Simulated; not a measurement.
# Band structure of TiTe₂

A single layer of TiTe₂ with a hexagonal cell, 3.5 Å from its lowest to its highest nuclei, with a = 3.744 Å in the plane. These bands were taken from a PBE calculation by the program (a plane-wave cutoff of 420 eV and 8 × 8 × 1 k-points). Zero is the Fermi level.

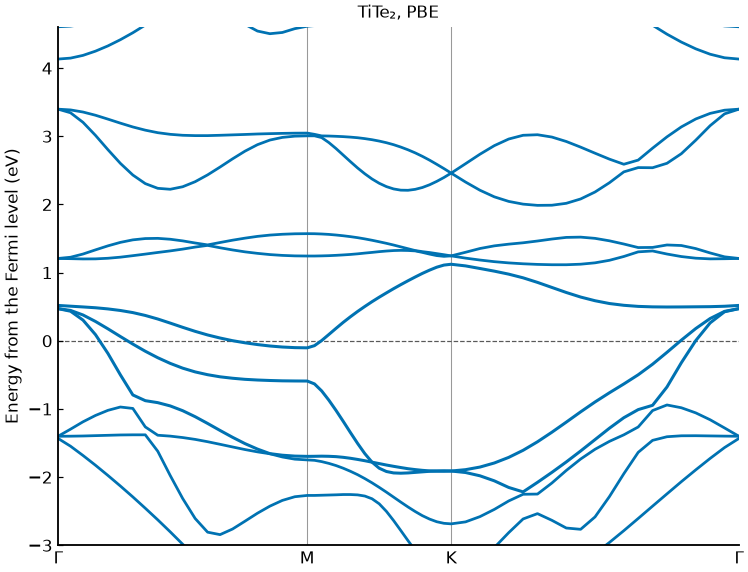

Three bands cross the Fermi level on these lines, so there is no gap. The lowest of them runs from −2.22 eV between K and Γ (about 25 % of the way from K) to 0.47 eV at Γ. Another, higher up, runs from −1.91 eV at K to 0.47 eV at Γ. Spin–orbit coupling is left out.

The run (SCF and bands, PBE, TiTe2, 3 atoms, k-mesh 8×8×1, cutoff 420 eV) took 4 s on 4 threads of Intel Xeon Platinum 8259CL at 2.50GHz (Skylake/Cascade Lake), shared host.
